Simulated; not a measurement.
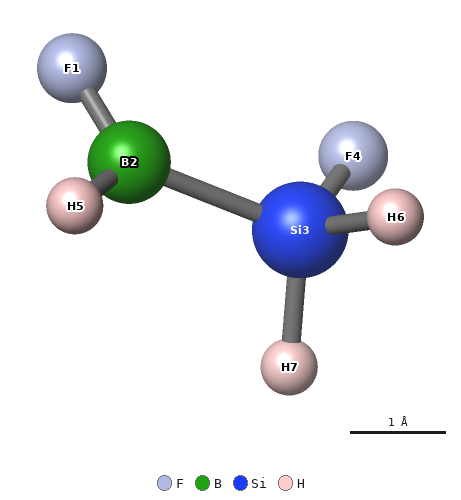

Fig. 1: The input geometry (ball-and-stick view, seen at a tilt; atoms are numbered from 1 in the order of the input). Bond lengths as drawn: B–F 1.32 Å, B–H 1.20 Å, B–Si 2.03 Å, F–Si 1.60 Å and H–Si 1.49 Å.

# Single-point calculation, with input and output: BSiH₃F₂

System: BSiH₃F₂.
Method: RKS r2SCAN-D4/def2-TZVPP.

The geometry is a minimum found at another level. The geometry comes from this level: PBE0-D4/def2-TZVP.

**Input**
```yaml
crystal:
  periodic: [false, false, false]
  atoms:
    - {symbol: F, position_ang: [-1.428433, 0.803761, -1.452233]}
    - {symbol: B, position_ang: [-0.420231, 0.947133, -0.614766]}
    - {symbol: Si, position_ang: [0.316497, -0.626782, 0.440037]}
    - {symbol: F, position_ang: [-0.457654, -1.994040, 0.115914]}
    - {symbol: H, position_ang: [0.038913, 2.055300, -0.507911]}
    - {symbol: H, position_ang: [1.756458, -0.823936, 0.119471]}
    - {symbol: H, position_ang: [0.194459, -0.361426, 1.899478]}
basis:
  gaussian: {orbitals: def2-TZVPP}
hamiltonian: {xc: r2scan, dispersion: d4}
```

Launch command:
```bash
dft run in.yaml --threads 2 --pin off --events-out ev --progress --plain --max-ram 4352MiB
```

**Output**
```
Functional definition: r2SCAN
  name "r2SCAN"
  cite "Furness, Kaplan, Ning, Perdew & Sun, J. Phys. Chem. Lett. 11, 8208 (2020) doi:10.1021/acs.jpclett.0c02405"
  cite "Furness, Kaplan, Ning, Perdew & Sun, J. Phys. Chem. Lett. 11, 9248 (2020) doi:10.1021/acs.jpclett.0c03077"
  parent r2scan
  parameter k0 = 0.174
  parameter k1 = 0.065
  parameter a1 = 4.9479
  exchange = r2scan_x(k0 = k0, k1 = k1, a1 = a1)
  correlation = r2scan_c
946 factors; their error is unknown
mean field evaluation 1: about -14035.8774 eV, gradient 4.1e1 eV
mean field evaluation 2: about -14032.1075 eV, gradient 6.8e1 eV
mean field evaluation 4: about -14038.2990 eV, gradient 1.5e0 eV
mean field evaluation 8: about -14038.3064 eV, gradient 4.9e-2 eV
mean field evaluation 16: about -14038.2833 eV, gradient 3.0e-5 eV
mean field -14038.28332830 eV, -515.8973968249 hartree, gradient 3.0e-5 eV, S^2 0.000000; 0 other end points of the search recorded, 0 dependent functions left out
reference -14038.28334021 eV, -515.8973972627 hartree; 20, 20 occupied and 157, 157 virtual orbitals, 946 factors
Total energy: -14038.30742029 eV, -515.8982821893 hartree
```

**Results in brief**

- outcome: converged
- total energy: −14038.3074 eV
- mean-field energy: −14038.2833 eV
- dispersion energy: −0.0241 eV
- SCF solution under orbital rotations: stable
- hardware: 2 threads of Arm Neoverse V2, 23 GiB of memory available, shared host
- wall time: 2.8 s (CPU time 5.3 s)
- peak memory: 0.19 GiB
